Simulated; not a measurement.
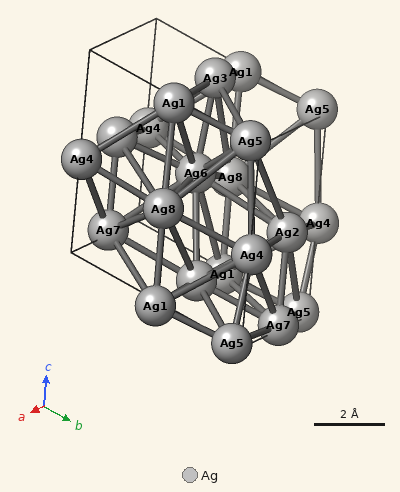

*The structure as given in the input (ball-and-stick view of the cell of the calculation, set on other vectors, seen slightly off an axis; atoms are numbered from 1 in the order of the input). An atom can appear more than once, as a periodic image.*

**Single-point calculation of Ag**

- system: Ag (P1, 8 atoms in the cell)
- method: DFT PBEsol, scalar-relativistic, plane waves, PAW, no spin polarisation

The structure derives from a Materials Project entry. It belongs to a series of runs on one base structure; here: all atoms moved at random (sigma 0.22 A a component), cell strained at random (sigma 0.03). Figures and captions count atoms from 1; the log counts them from 0 in places.

Input:
```yaml
crystal:
  lattice:
    - [3.3075952749, 3.3377790094, -3.6001674647]
    - [3.033400378, -3.3055306612, 3.3582209161]
    - [-3.0656487262, -3.3484423211, -3.3688842277]
  atoms:
    - { symbol: Ag, position: [-0.0291462205, -0.025931077, 0.4731800282] }
    - { symbol: Ag, position: [0.5168346, -0.0326570138, 0.4797886194] }
    - { symbol: Ag, position: [0.0406560374, 0.5266822982, 0.4983911873] }
    - { symbol: Ag, position: [0.4529537998, 0.4903927485, 0.4556868588] }
    - { symbol: Ag, position: [-0.0066862682, 0.0013453295, 0.0507273292] }
    - { symbol: Ag, position: [0.5145531402, 0.0904094459, 0.0643589664] }
    - { symbol: Ag, position: [0.0548926165, 0.5144693209, 0.0226707248] }
    - { symbol: Ag, position: [0.4559422949, 0.4352889477, -0.0448037141] }
basis:
  ecutwfc: 420
kpoints:
  mp_grid: { grid: [10, 10, 10] }
hamiltonian:
  xc: pbesol
scf:
  occupations: { method: gaussian, width: 0.15 }
output:
  forces: true
  stress: true
  eigenvalues: true
  write_density: true
  write_potential: true
  elf: true
  volumetric_format: npy
```

Hardware: 2 threads of Oxide Virtual Turin-like (Zen 5), 32 GiB of memory available, shared host.

Run as:
```bash
dft run input.yaml --threads 2 --pin off --max-ram 5120MiB --backend cpu --events-out ev --progress --plain --runs-dir out
```

What the program printed:
```
Engine: dft, x86_64-unknown-linux-gnu
Pseudopotentials: kind: paw
Pseudopotential: Ag, paw, valence charge 19, recommended cutoff 420 eV (normal), Ag.paw
Functional definition: PBEsol
  exchange = pbesol_x
  correlation = pbesol_c
Crystal: 8 atoms, lattice volume = 146.823 Å³
Basis set: ecut = 420 eV, 2889 PW (Γ), exchange–correlation on 80×80×80 points (8 copies of the dense FFT grid, shifted against one another)
Bands: 92, of which v1, the nominal top of the filled ones, is band 76 counted from 1 (75 counted from 0)
Symmetry: 1 space group operations
Space group: P1 (ITA 1), of the structure as read, at distance tolerance 5.3e-5 Å
k-points: 504 of 1000 (time reversal used)
Non-local potential: Ag, projectors of the file, l = 0: 3, l = 1: 2, l = 2: 2, l = 3: 1
PAW form: soft (Blöchl's): semilocal exchange-correlation on the pseudo side does not see the compensation charge
PAW frozen core: Ag, regenerated for the run's functional, and the local potential with it (the file was generated under x = pbe(κ = 0.804, μ = 0.2195149727645171), c = pbe(β = 0.06672455060314922))
PAW one-centre angular grid: Ag, 590 points (default); XC on 64 Gauss nodes
Initial density: superposition of atomic densities (neutral atoms: chi_scale 0, normalization atom), corrected by the library's trained network
Initial wavefunctions: pseudopotential atomic-orbital guess
Functional: x = pbesol(κ = 0.804, μ = 0.12345679012345678), c = pbesol(β = 0.046)
SCF iter   1: F=—  HF=-60175.362442 eV  |F-HF|=—  |Δ(HF+E_count)|=         —  Δρ=1.01e-2  dr2=1.39e-1  ethr=1.77e-3  ⟨swp⟩=4.9  Hψ=139205  notcnv=0  defer=1871
preconditioner: auto → Kerker (q_TF=auto, 2.744 Å⁻¹)  [metal: Δε(μ)=0.002 eV  Ē_g=10.388 eV  σ=0.150 eV  W_gap=0.01  n_scr=50 (ndim 8)  ℏωp=28.7 eV  f_vac=0.000  D(μ)=2.39/eV (n_scr^D=12)]
SCF iter   2: F=—  HF=-60175.328340 eV  |F-HF|=—  |Δ(HF+E_count)|=   3.41e-2  Δρ=2.78e-3  dr2=1.10e-2  ethr=9.15e-5  ⟨swp⟩=2.8  Hψ=85550  notcnv=0  defer=1915
SCF iter   3: F=—  HF=-60175.325368 eV  |F-HF|=—  |Δ(HF+E_count)|=   2.97e-3  Δρ=1.10e-3  dr2=1.25e-3  ethr=7.24e-6  ⟨swp⟩=2.1  Hψ=56066  notcnv=0  defer=1915
SCF iter   4: F=—  HF=-60175.325185 eV  |F-HF|=—  |Δ(HF+E_count)|=   1.83e-4  Δρ=1.81e-4  dr2=5.44e-5  ethr=8.20e-7  ⟨swp⟩=2.3  Hψ=70736  notcnv=0  defer=1915
SCF iter   5: F=—  HF=-60175.325166 eV  |F-HF|=—  |Δ(HF+E_count)|=   1.97e-5  Δρ=6.70e-5  dr2=9.90e-6  ethr=3.58e-8  ⟨swp⟩=2.3  Hψ=66219  notcnv=0  defer=1915
SCF iter   6: F=—  HF=-60175.325164 eV  |F-HF|=—  |Δ(HF+E_count)|=   1.86e-6  Δρ=3.21e-5  dr2=2.42e-6  ethr=6.51e-9  ⟨swp⟩=2.1  Hψ=74146  notcnv=0  defer=1915
SCF iter   7: F=—  HF=-60175.325163 eV  |F-HF|=—  |Δ(HF+E_count)|=   6.12e-7  Δρ=8.28e-6  dr2=1.82e-7  ethr=1.59e-9  ⟨swp⟩=2.3  Hψ=66931  notcnv=0  defer=1915
SCF iter   8: F=-60175.325163 eV  HF=-60175.325163 eV  |F-HF|=4.77e-9  |Δ(HF+E_count)|=   2.78e-8  Δρ=2.64e-6  dr2=1.27e-8  ethr=6.58e-11  ⟨swp⟩=12.6  Hψ=297700  notcnv=0
SCF 1 converged in 8 iterations: F = -60175.325163 eV  dr2 = 1.27e-8
  greatest PAW one-centre occupation: 1.001 electrons in one spin orbital (limit 2), on the Ag atom at site 2 (counted from 0), in its partial waves of l = 0
```

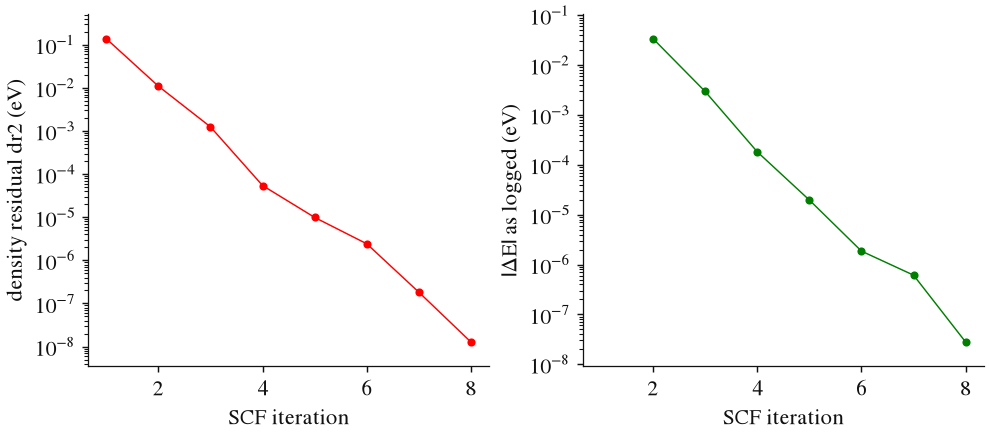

*Convergence of the self-consistent field: density residual dr2 and size of the energy change against the SCF iteration.*

The residual falls at every step.

```
SCF converged after 8 iterations
Free energy (F): -60175.325163 eV
Harris-Foulkes:  -60175.325163 eV  (|F-HF|=4.77e-9)
Internal energy: -60175.298313 eV  (E = F + TS)
E sigma→0 (E₀):  -60175.311738 eV
Entropy (-TS):   -0.026850 eV (-3.356 meV/atom)
Fermi energy:    15.622905 eV
--- Per-component energies (eV) ---
  E_band       = -2119.579421
  E_kinetic    = 4221.146911
  E_local      = -19294.268473  (includes V_loc(G=0)·N_el)
  E_nonlocal   = 662.980470
  E_hartree    = 8728.773354
  E_xc         = -1467.524171
  E_vxc        = -1872.306096  (∫ρ·V_xc dr)
  E_paw        = -30679.466114  (= ΣΔE_a)
  E_vpaw       = -3294.671974  (= ΣTr[D̂ρ^β])
  E_aug_tail   = 0.002344  (compensation charges beyond the density's cutoff)
  E_ewald      = -22349.524545
  E_core_change = 2.581912  (= ΣΔE_core)
  E_smearing   = -0.026850  (= −TS)
  E_closure    = 0.000000  (closes the sum)
  Σ components = -60175.325163   (vs F -60175.325163, Δ=0.00e0)
--- Forces (eV/Å), atoms counted from 1 ---
  atom   1  Ag    -0.73532354    -0.80958826    -1.12446129
  atom   2  Ag     0.61488734    -2.05709757     0.31363456
  atom   3  Ag    -0.93180536    -0.97631908    -0.12850838
  atom   4  Ag    -0.15744158     0.81309642    -2.14903415
  atom   5  Ag     0.42774349     1.52399309     1.57500360
  atom   6  Ag    -1.65653393     2.53742846    -2.38747392
  atom   7  Ag    -0.31812818     0.18891426     1.19440983
  atom   8  Ag     2.75660318    -1.22042647     2.70643406
  max |Σ_I F_I| component: 4.31e-6 eV/Å
--- Stress (GPa, compression-positive) ---
        0.954216      -0.785504       6.430884
       -0.785504       0.100064      -3.080772
        6.430884      -3.080772       4.034700
  P = ⅓ Tr σ = 1.6963 GPa (16.963 kbar)
--- Band table (eV; the first three rows and the last of 504) ---
  k-point 0: bands = ["-76.2244", "-76.2064", "-76.1547", "-76.1518", "-76.1344", "-76.1233", "-76.1169", "-76.1102", "-40.0083", "-39.8540", "-39.8113", "-39.7783", "-39.7681", "-39.7236", "-39.7094", "-39.6954", "-39.6770", "-39.6622", "-39.6458", "-39.6404", "-39.6306", "-39.6230", "-39.6131", "-39.5870", "-39.5802", "-39.5776", "-39.5702", "-39.5677", "-39.5595", "-39.5566", "-39.5434", "-39.5337", "8.1928", "9.2358", "9.3577", "9.3860", "9.4199", "9.4265", "9.4649", "9.5542", "9.6669", "9.8570", "9.8885", "10.1022", "10.1680", "10.2738", "10.4343", "10.6196", "10.8300", "11.0570", "11.4285", "11.6200", "11.7762", "11.8634", "12.0258", "12.0296", "12.0733", "12.1163", "12.1549", "12.2320", "12.2506", "12.3180", "12.3480", "12.4740", "12.5290", "12.5685", "12.7586", "12.8057", "12.8779", "12.9791", "13.0510", "13.0660", "13.1227", "15.4527", "15.5811", "15.6404", "16.0256", "16.1820", "16.3248", "18.4704", "18.6049", "18.7359", "19.4980", "19.6328", "20.0633", "21.4387", "22.9284", "24.0650", "25.8519", "27.1999", "27.9087", "27.9820"]
  k-point 1: bands = ["-76.2243", "-76.2064", "-76.1548", "-76.1516", "-76.1344", "-76.1232", "-76.1169", "-76.1103", "-40.0081", "-39.8538", "-39.8102", "-39.7765", "-39.7672", "-39.7228", "-39.7083", "-39.6949", "-39.6769", "-39.6631", "-39.6462", "-39.6398", "-39.6307", "-39.6229", "-39.6134", "-39.5880", "-39.5805", "-39.5779", "-39.5707", "-39.5682", "-39.5607", "-39.5581", "-39.5443", "-39.5338", "8.2627", "9.2502", "9.3829", "9.4094", "9.4446", "9.4607", "9.4880", "9.5772", "9.6945", "9.8786", "9.9089", "10.1143", "10.1922", "10.2860", "10.4567", "10.6228", "10.8490", "11.0598", "11.3754", "11.6215", "11.7509", "11.8341", "11.9483", "12.0021", "12.0433", "12.0747", "12.1455", "12.1932", "12.2396", "12.3163", "12.3464", "12.4441", "12.5139", "12.5451", "12.6931", "12.7802", "12.8470", "12.9330", "12.9804", "13.0396", "13.1000", "15.0156", "15.4816", "15.7741", "15.9983", "16.2012", "16.3391", "18.6458", "18.7283", "19.2885", "19.7157", "19.8304", "20.2383", "21.1993", "22.5883", "24.1856", "26.2730", "27.4161", "27.4827", "27.9568"]
  k-point 2: bands = ["-76.2240", "-76.2066", "-76.1550", "-76.1512", "-76.1344", "-76.1229", "-76.1171", "-76.1106", "-40.0074", "-39.8533", "-39.8073", "-39.7718", "-39.7646", "-39.7206", "-39.7052", "-39.6936", "-39.6768", "-39.6650", "-39.6470", "-39.6386", "-39.6307", "-39.6222", "-39.6141", "-39.5905", "-39.5815", "-39.5786", "-39.5724", "-39.5694", "-39.5652", "-39.5602", "-39.5467", "-39.5342", "8.4643", "9.2892", "9.4451", "9.4731", "9.5149", "9.5417", "9.5620", "9.6512", "9.7677", "9.9431", "9.9708", "10.1519", "10.2523", "10.3256", "10.5174", "10.6355", "10.8899", "11.0793", "11.2404", "11.5935", "11.6573", "11.7530", "11.8176", "11.8858", "11.9602", "12.0061", "12.0591", "12.0977", "12.2087", "12.2415", "12.3159", "12.3930", "12.4397", "12.5185", "12.5796", "12.6992", "12.7696", "12.8190", "12.8722", "12.9488", "13.0437", "14.0030", "15.5168", "15.9107", "16.1624", "16.2306", "16.3867", "18.7959", "19.1627", "20.2425", "20.3478", "20.4845", "20.7219", "20.8833", "21.8782", "24.5335", "26.2085", "27.1737", "27.4953", "27.8753"]
  k-point 503: bands = ["-76.2228", "-76.2072", "-76.1538", "-76.1522", "-76.1344", "-76.1213", "-76.1155", "-76.1147", "-40.0010", "-39.8329", "-39.7908", "-39.7618", "-39.7471", "-39.6984", "-39.6935", "-39.6850", "-39.6700", "-39.6657", "-39.6443", "-39.6400", "-39.6317", "-39.6184", "-39.6154", "-39.6066", "-39.5979", "-39.5952", "-39.5920", "-39.5828", "-39.5788", "-39.5737", "-39.5569", "-39.5399", "9.7171", "9.7529", "9.8765", "9.9336", "9.9994", "10.1020", "10.2497", "10.3219", "10.3655", "10.4051", "10.4376", "10.4458", "10.5435", "10.6133", "10.7163", "10.7775", "10.8418", "10.8960", "10.9074", "10.9799", "11.0812", "11.1237", "11.2544", "11.3019", "11.3696", "11.5380", "11.5699", "11.7352", "11.7815", "11.8510", "11.9270", "12.0095", "12.2115", "12.2750", "12.2836", "12.3685", "12.4512", "12.4656", "12.5963", "12.6988", "13.2337", "13.3608", "13.8699", "14.0229", "14.1836", "14.4194", "20.3658", "20.7210", "20.8598", "21.2579", "21.7105", "21.9265", "22.1828", "22.9402", "26.0458", "26.4257", "26.8144", "26.9368", "27.1927", "27.4141"]
```

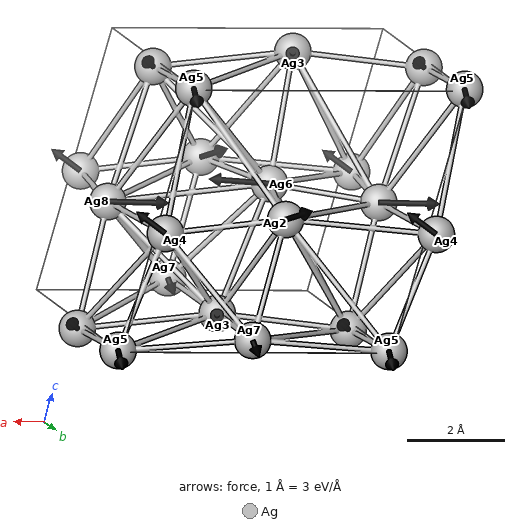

*Forces on the atoms as black arrows (ball-and-stick view of the cell of the calculation, set on other vectors, seen at an oblique angle; atoms are numbered from 1 in the order of the input).*

The largest act on Ag8 (4.05 eV/Å); Ag6 (3.86 eV/Å); Ag4 (2.30 eV/Å); Ag5 (2.23 eV/Å), among others. The geometry is not a stationary point of this energy.

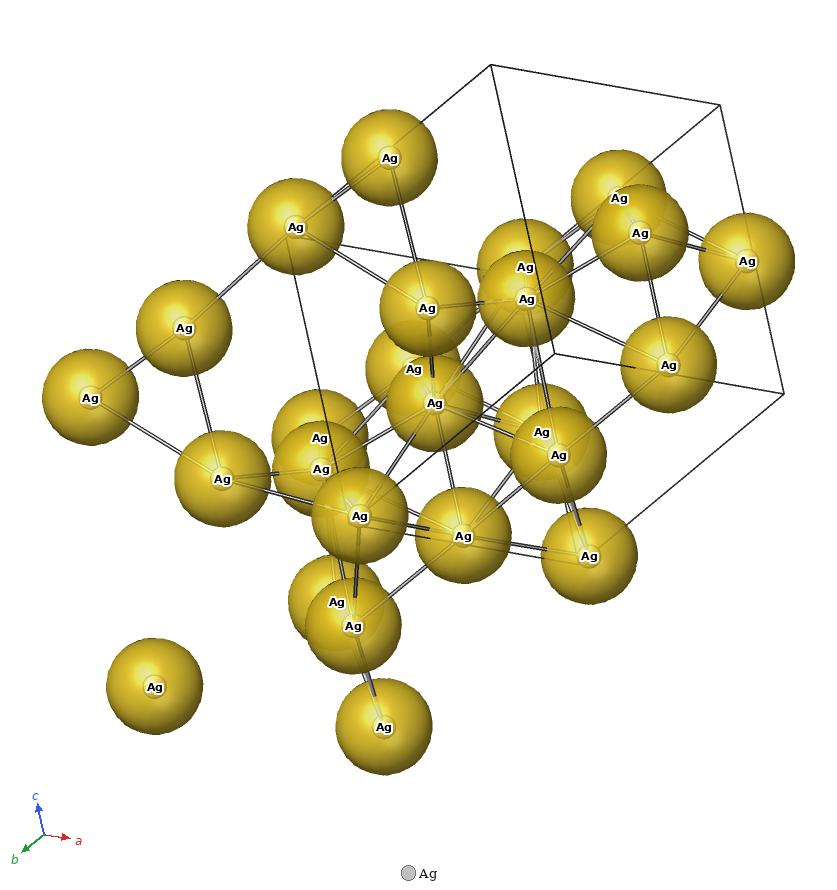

*Isosurface of the valence pseudo-density at 0.8 e/Å³ (yellow), seen at an oblique angle. Sticks mark near contacts. The outline is the cell set on symmetry axes.*

At this value the density breaks into separate islands; it holds about 80 % of the electrons treated as valence (semicore included). It is pinched off along the Ag–Ag (2.32 Å), Ag–Ag (2.47 Å), Ag–Ag (2.60 Å) and Ag–Ag (2.64 Å) contacts. On the grid the lowest density along these lines, outside the cores, is 0.65 e/Å³ (Ag–Ag, 2.32 Å), 0.47 e/Å³ (Ag–Ag, 2.47 Å), 0.37 e/Å³ (Ag–Ag, 2.60 Å) and 0.33 e/Å³ (Ag–Ag, 2.64 Å). The fields are those of the smooth PAW valence density.

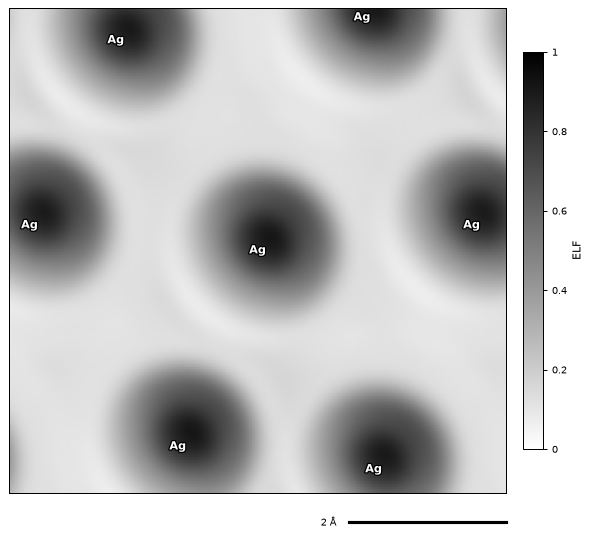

*ELF on the (011̄) plane of the conventional cell.*

Atoms in the plane: Ag. Ag–Ag (2.50 Å): the ELF is about 0.20 at the midpoint; no shared electron pair. Ag–Ag (2.60 Å): the ELF is about 0.20 at the midpoint; no shared electron pair. Ag–Ag (2.68 Å): the ELF is about 0.20 at the midpoint (no shared electron pair). The strong features right at Ag lie inside the PAW spheres (semicore, d or f shells) and say nothing about bonding.

Summary:

- outcome: converged
- space group (tolerance 0.01 Å): P1 (1)
- electrons treated: 152
- free energy: −60175.3252 eV
- Fermi energy: 15.623 eV
- gap on the k-point mesh: none (metallic)
- pressure: 1.70 GPa
- largest force (length of the vector): 4.051 eV/Å
- wall time: 5.7 min (CPU time 11 min)
- peak memory: 3.9 GiB
